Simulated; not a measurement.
# The vacancy V_Al in AlN (F-43m) at charge +1, part 2 of 2

One charge state (+1) of a vacancy in AlN (F-43m), run in a cell of 54 host atoms with 1 Al taken out.

Plane-wave PAW DFT, r2SCAN; relaxation and single points of a defect supercell at fixed charge in a uniform background.

So far: The structure; Geometry, r2SCAN.

In doubt: warnings of the run leave room for a lower electronic state (step 2), so energies may not be the lowest and differences between runs may mislead.

## (2) Geometry, r2SCAN (continued)

Level of this step: plane-wave PAW DFT, r2SCAN; relaxation of all atoms of a defect supercell at fixed charge in a uniform background.

The steps of the relaxation:

```
step  energy less that of the first step (eV)  largest force component (eV/Å)
   1                                   0.0000                          2.1409
   2                                  -1.7015                          1.1597
   3                                  -2.6646                          1.0353
   4                                  -2.8052                          0.1782
   5                                  -2.8100                          0.1265
   6                                  -2.8144                          0.0070
   7                                  -2.8144                          0.0070
   8                                  -2.8144                          0.0021
```

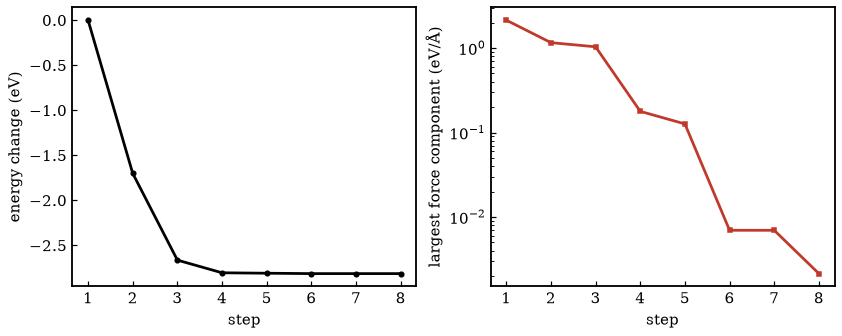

Energy and largest force along the relaxation.

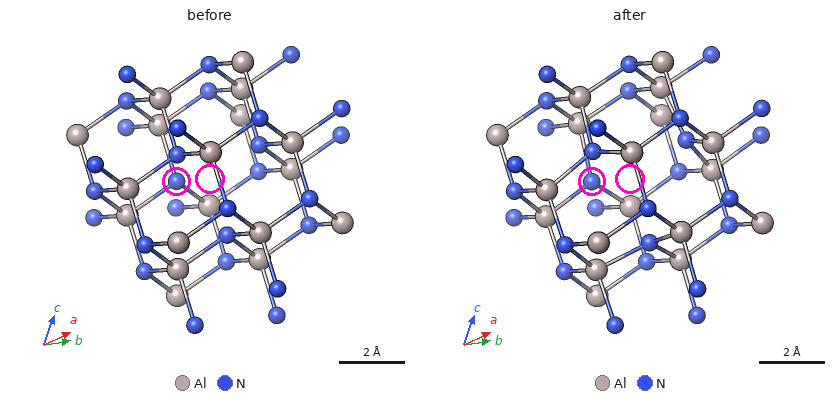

Before and after: the atoms that start within 5 Å of the centre. N18, which moves most, is ringed if it is among them. A ring with no atom in it marks the empty centre.

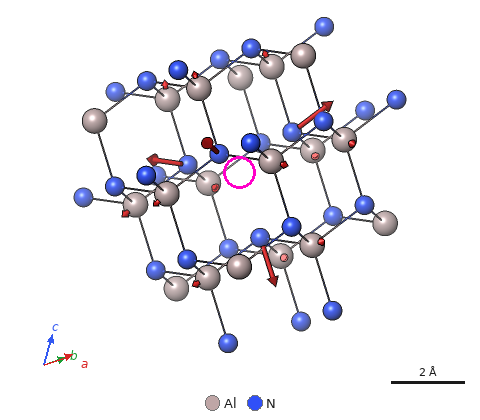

Displacements in the relaxation from the typed sites near the centre, exaggerated, the mean shift taken out; the longest in the cell stands for 0.28 Å. A ring marks the centre wherever it is empty.

The atoms that moved most (Å, from the sites as typed, ahead of the random displacement, the mean shift of all atoms taken out):

```
atom      dx      dy      dz  length
 N18   0.161  -0.159  -0.159   0.276
 N35   0.155   0.157   0.157   0.271
 N30  -0.150   0.151  -0.147   0.259
 N34  -0.150  -0.147   0.150   0.259
Al17  -0.041  -0.030  -0.030   0.059
 Al5   0.026  -0.028   0.043   0.058
Al13   0.026   0.043  -0.028   0.057
Al52  -0.041   0.023   0.023   0.052
```

The largest force component ends at 0.0021 eV/Å, within the tolerance of 0.02 eV/Å. The energy fell by 2.81 eV, counted from the randomly displaced start.

Neighbours of the ideal centre at the end:

```
atom  distance (Å)
 N30         2.154
 N34         2.155
 N35         2.159
 N18         2.165
Al31         3.120
Al23         3.121
Al52         3.122
Al46         3.122
Al50         3.123
Al25         3.124
Al13         3.124
 Al5         3.125
Al21         3.125
Al29         3.131
Al33         3.132
Al17         3.133
```

## (3) Single point on the relaxed structure

Defect states can disperse in a cell of this size, so the energy is taken again at a 2×2×2 shifted mesh, on the relaxed structure. This run also reports how far each state near the gap is spread, and the spin density at the nuclei.

The sampling is now a 2×2×2 shifted mesh.

The input, qp1_M2.point/input.yaml:

```yaml
crystal:
  checkpoint: "../qp1_M2.relax.run"
  host: checkpoint
total_charge: 1
basis:
  ecutwfc: 500
  xc_grid: 2
hamiltonian:
  xc: r2scan
kpoints:
  mp_grid: { grid: [2, 2, 2], shift: [0.5, 0.5, 0.5] }
magnetization:
  spin_polarized: true
  initial_magnetization: 2
  spin_locking: { lock_magnetization: hard }
scf:
  occupations: { method: fermi_dirac, width: 0.01 }
  max_iter: 100
output:
  forces: true
  eigenvalues: true
  charged_corrections:
    epsilon: 4.64
    static_epsilon: 8.52
    defect_position: [0.333333, 0.666667, 0.666667]
  eigenstates: { localisation: true }
  populations: true
  efg: {}
checkpoint:
  read: "../qp1_M2.relax.run"
  write: "../qp1_M2.point.run"
  compress: false
  write_wavefunctions: false
  write_every: 100000
```

Launch:

```console
> dft run input.yaml --threads 4 --pin off --max-ram 7536MiB --backend cpu --events-out ev --progress --plain --runs-dir out
```

Numbers of over 12 decimals in the logs are rounded to 6 here.

What it wrote:

```text
[...]
crystal.checkpoint: the structure is that of <dir>, a `relax` run, at its step 8: its result, under r2scan at a charge of 1 e; 53 atoms read, 0 with a starting moment; crystal.structure_sha256 for this input is
[...]
Crystal: 53 atoms, lattice volume = 563.217 Å³
Basis set: ecut = 500 eV, 14331 PW (Γ), exchange–correlation on 144×144×144 points (8 copies of the dense FFT grid, shifted against one another)
Bands: 160, of which v1, the nominal top of the filled ones, is band 106 counted from 1 (105 counted from 0)
Symmetry: 1 space group operations
[...]
k-points: 4 of 8 (time reversal used)
[...]
Stability of the state it starts from, as read at its close in the collinear treatment: not read, because the mixer in use, unlike msr1, does not test its closes by its own steps (another_mixer); its run was given moments
Starting moments: Σ|m| = 2 μB on 53 of 53 sites; this step starts from the density that it was given
[...]
SCF iter  10: F=-24525.104147 eV  HF=-24525.104147 eV  |F-HF|=1.01e-8  |Δ(HF+E_count)|=   1.50e-7  Δρ=2.10e-6 (↑2.10e-6 ↓1.99e-6)  dr2=9.76e-8  dr2_τ=7.29e-10  dr2_m=9.02e-10  M=2.000 μB ∫|m|=3.966 μB  ethr=4.72e-11  ⟨swp⟩=11.1  Hψ=5906  notcnv=0
SCF 1 converged in 10 iterations: F = -24525.104147 eV  dr2 = 9.76e-8
[...]
this state was not tested for a lower state beside it, because the mixer in use, unlike msr1, does not test its closes by its own steps (another_mixer; see scf.mixing.algorithm and scf.lower_state_search)
SCF converged after 10 iterations
Magnetization: 2.0000 μB (107.0000 up, 105.0000 down)
Absolute magnetization: 3.9749 μB (∫|ρ↑−ρ↓|, with the PAW one-centre terms)
[...]
Per-site moments (μB) at R_I (Å): [(-2.5397689856227282e-5, 0.778927), (-0.00107155, 0.777788), (-2.5991124553893155e-5, 0.778961), [... 50 left out ...]
Free energy (F): -24525.104147 eV
[...]
Internal energy: -24525.104147 eV  (E = F + TS)
E sigma→0 (E₀):  -24525.104147 eV
Fermi energy:    6.729900 (↑ 7.046939, ↓ 6.725340) eV
[...]
--- Forces (eV/Å), atoms counted from 1 ---
  atom   1  Al     0.02654102     0.03236799     0.03274149
  atom   2  N     -0.04094472    -0.03876453    -0.03859095
  [... 15 atoms left out ...]
  atom  18  N     -0.08026665     0.03420197     0.03349258
  [... 4 atoms left out ...]
  atom  23  Al     0.05984971     0.01422515     0.03967364
  [... 1 atom left out ...]
  atom  25  Al     0.04339621     0.06629436    -0.00356177
  [... 4 atoms left out ...]
  atom  30  N      0.01518530    -0.05444452     0.01523642
  atom  31  Al     0.06006784     0.03910667     0.01394317
  [... 2 atoms left out ...]
  atom  34  N      0.01427109     0.01570024    -0.05387176
  atom  35  N     -0.07606280    -0.07251469    -0.07210823
  [... 10 atoms left out ...]
  atom  46  Al    -0.05131630     0.12938388    -0.04614538
  [... 3 atoms left out ...]
  atom  50  Al    -0.05060227    -0.04563876     0.12878685
  [... 1 atom left out ...]
  atom  52  Al     0.03586390     0.06452359     0.06411071
  [... 1 atom left out ...]
  max |Σ_I F_I| component: 6.86e-2 eV/Å
--- PAW observables at the nuclei: V_zz in 10²¹ V/m², potentials from the cell's mean, atoms counted from 1 ---
  [... 34 lines on atoms farther from the defect left out ...]
  atom  18  N  V_zz =   +11.480646   η = 0.0012   by run symmetry: allowed
            electrostatic potential = -515.210432 V   contact ρ = 1412.159909 e/Å³   contact ρ_s (e/Å³): all electrons -0.636306, valence -1.455700
  [... 8 lines on atoms farther from the defect left out ...]
  atom  23  Al V_zz =    +1.086869   η = 0.2683   by run symmetry: allowed
[...]
atom  25  Al V_zz =    +0.981651   η = 0.3950   by run symmetry: allowed
[...]
atom  30  N  V_zz =   +10.590721   η = 0.0040   by run symmetry: allowed
[...]
atom  31  Al V_zz =    +1.086272   η = 0.2679   by run symmetry: allowed
[...]
atom  34  N  V_zz =   +10.591063   η = 0.0040   by run symmetry: allowed
[...]
atom  35  N  V_zz =   +10.578681   η = 0.0032   by run symmetry: allowed
[...]
atom  46  Al V_zz =    +1.163331   η = 0.2615   by run symmetry: allowed
[...]
atom  50  Al V_zz =    +1.161375   η = 0.2616   by run symmetry: allowed
[...]
atom  52  Al V_zz =    +1.198844   η = 0.2005   by run symmetry: allowed
[...]
--- Charged-cell corrections in eV (Makov–Payne, q = +1.000 e, ε = 4.640 of the electrons, 8.520 with the ions) ---
[...]
E_corr1          = +0.542689  (monopole, q²α_M/2εL)
  F Makov-Payne    = n/a  (the rows are of the electrons' constant alone; dft place-levels tells what screens the charge)
[...]
--- Band table (eV; the first three rows and the last of 8) ---
[...]
[... further k-points left out ...]
--- Löwdin populations: 53 sites ---
  site symbol       q [e]    m [muB]
     0     Al      1.8532    -0.0001
     1      N      6.0527    -0.0014
  [... 15 atoms left out ...]
    17      N      5.7173    -0.8195
  [... 4 atoms left out ...]
    22     Al      1.8501    -0.0168
  [... 1 atom left out ...]
    24     Al      1.8508    -0.0168
  [... 4 atoms left out ...]
    29      N      5.7233     0.8775
    30     Al      1.8501    -0.0168
  [... 2 atoms left out ...]
    33      N      5.7233     0.8775
    34      N      5.7249     0.8758
  [... 10 atoms left out ...]
    45     Al      1.8533    -0.0221
  [... 3 atoms left out ...]
    49     Al      1.8533    -0.0221
  [... 1 atom left out ...]
    51     Al      1.8522    -0.0218
  [... 1 atom left out ...]
  spilling = 0.008228 (of n_electrons = 212.000000)
```

Run time: 1.9 min. Hardware: 4 threads of Arm Neoverse V1, shared host; peak memory 2.9 GiB; 7.2 min of CPU time.

Under r2SCAN at a 2×2×2 shifted mesh the largest force component on this structure is 0.13 eV/Å, so it isn't at rest in these settings.

States next to the filling edge at the first k-point, on the run's own zero (eigenstates.tsv). The participation number counts the atoms that a state is spread over, of 53; bands count from 0.

```
spin  band  energy (eV)  occupation  participation  largest share on  share
down    99        5.942        1.00           26.0                N2   0.08
down   100        6.007        1.00           25.3               N49   0.09
down   101        6.062        1.00           30.2               N20   0.06
down   102        6.075        1.00           27.8               N24   0.06
down   103        6.245        1.00           28.1               N39   0.06
down   104        6.253        1.00           28.3                N2   0.07
down   105        7.357        0.00            7.1               N35   0.21
down   106        8.281        0.00            3.6               N35   0.49
down   107        8.516        0.00            3.6               N30   0.37
down   108       11.605        0.00           47.2              Al36   0.03
down   109       11.695        0.00           46.3               Al9   0.04
  up   101        5.939        1.00           26.9               N12   0.08
  up   102        5.957        1.00           28.7               N49   0.06
  up   103        6.009        1.00           30.7               N53   0.07
  up   104        6.052        1.00           28.6               N41   0.06
  up   105        6.225        1.00           25.4                N2   0.08
  up   106        6.263        1.00           29.5               N39   0.06
  up   107        8.017        0.00            2.1               N18   0.68
  up   108       11.566        0.00           47.5               Al9   0.03
  up   109       11.686        0.00           46.3               Al9   0.04
  up   110       11.694        0.00           46.3               Al9   0.04
  up   111       11.794        0.00           51.0               N39   0.03
```

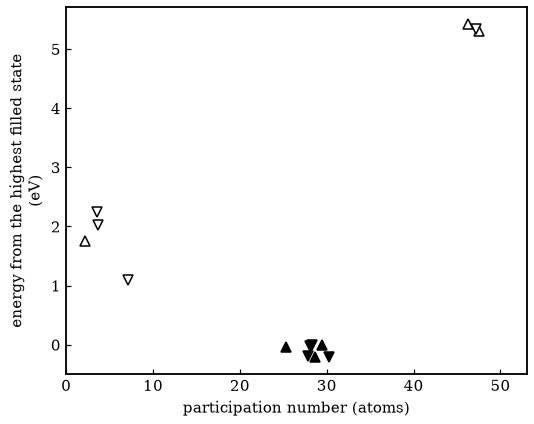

States next to the filling edge at the first k-point: energy against spread. Filled marks are occupied, open marks empty; triangles up and down are the spins.

Under r2SCAN at the first k-point of a 2×2×2 shifted mesh, the highest filled state is spin up, spread over 29 of 53 atoms, and the lowest empty one, 1.09 eV above it, is spin down, spread over 7 of 53 atoms.

Löwdin populations of the atoms near the centre, and their excess over far atoms of the same element, which can also hold differences between inequivalent host sites (the log counts sites from 0):

```
atom  distance from the centre (Å)  electrons  excess
 N30                          2.15      5.723  -0.321
 N34                          2.15      5.723  -0.321
 N35                          2.16      5.725  -0.319
 N18                          2.17      5.717  -0.327
Al31                          3.12      1.850  -0.005
Al23                          3.12      1.850  -0.005
Al52                          3.12      1.852  -0.003
Al46                          3.12      1.853  -0.002
```

The largest moments in the atoms' spheres: N34 0.58, N30 0.58, N35 0.58, N18 -0.54, N24 0.06, N32 0.06 μB.

Isotropic hyperfine couplings from the contact spin densities (Fermi contact term with core polarisation, no dipolar part), the largest:

```
atom  isotope  distance from the centre (Å)  contact spin density (e/Å³)  A (MHz)
 N30      14N                          2.15                        0.789     18.9
 N34      14N                          2.15                        0.789     18.9
 N35      14N                          2.16                        0.782     18.7
Al46     27Al                          3.12                       -0.208    -18.0
Al50     27Al                          3.12                       -0.208    -17.9
Al52     27Al                          3.12                       -0.205    -17.7
 Al5     27Al                          3.13                        0.198     17.1
Al13     27Al                          3.12                        0.198     17.1
Al17     27Al                          3.13                        0.195     16.9
 N18      14N                          2.17                       -0.636    -15.2
```

From the caveats of place-levels on the r2SCAN run of this state at a 2×2×2 shifted mesh, each cut to its opening words:

- charge +1 (2 μB): its alignment with the host at atomic sites is doubtful: the mean over the far sites moves by -0.0736 eV from their farther parts to their nearer, more than [...]
- charge +1 (2 μB): flagged: stability check not made

## (4) Results

```
charge                                                                 : +1
total moment                                                           : 2.00 μB, locked in the input
energy gained in the first finished relaxation of this state as set up : 2.81 eV, from the randomly displaced start
largest displacement from the ideal sites                              : 0.28 Å
atoms nearest to the centre                                            : N 2.15, N 2.15, N 2.16, N 2.17, Al 3.12, Al 3.12, Al 3.12, Al 3.12, Al 3.12, Al 3.12, Al 3.12, Al 3.13, Al 3.13, Al 3.13 Å
correction by place-levels, image charge and alignment (r2SCAN)        : -0.09 eV
highest filled state at the first k-point                              : spin up, spread over 29 of 53 atoms
lowest empty state at the first k-point                                : 1.09 eV above it, spin down, spread over 7 of 53 atoms
largest moment in an atom's sphere                                     : 0.58 μB on N34; 3 others come within a tenth of that
largest contact hyperfine coupling                                     : 18.9 MHz (14N, N30)
```

At charge +1 the cell relaxes by 2.81 eV from its start (a figure that depends in part on that start) in its first finished relaxation; after the last one (r2SCAN) atoms stand up to 0.28 Å from the ideal sites; at the first k-point the highest filled state is spread over 29 of 53 atoms and the lowest empty one lies 1.09 eV above it. place-levels (r2SCAN) holds charge +1 at 2 μB (lowest) and 0 μB (1.11 eV over the lowest), and puts (+1/0) at 0.49 eV above the valence top, with a gap of 3.93 eV. The energy fell by 2.814 eV from the randomly displaced start; against the sites as typed, N18 ends farthest off, by 0.28 Å, once the mean shift is taken out. Against a neutral run at the same places, place-levels reads the difference in charge as narrow (1.04 Å where it is widest against the cell, wide from 1.31 Å); the carrier so read can be that of either run. Keep in mind: r2SCAN makes the gap too small and tends to spread out bound carriers; force components of up to 0.13 eV/Å remain in a run at the final settings.

[Logs are printed without paths, hosts, clocks, repeated set-up lines and the standing remarks that a program may print on its own settings, such as how far it seeks lower states.]

[Hosts, paths, dates, database ids (printed as entryN), source tags and the programs' standing remarks are cut or masked in the printed files.]

[A defect's name tells the site on which it was built; relaxed atoms can leave that site.]

[For some hosts the program warned that the k-mesh of the response run may be too coarse for force constants and the static dielectric constant; such warnings are not shown here.]
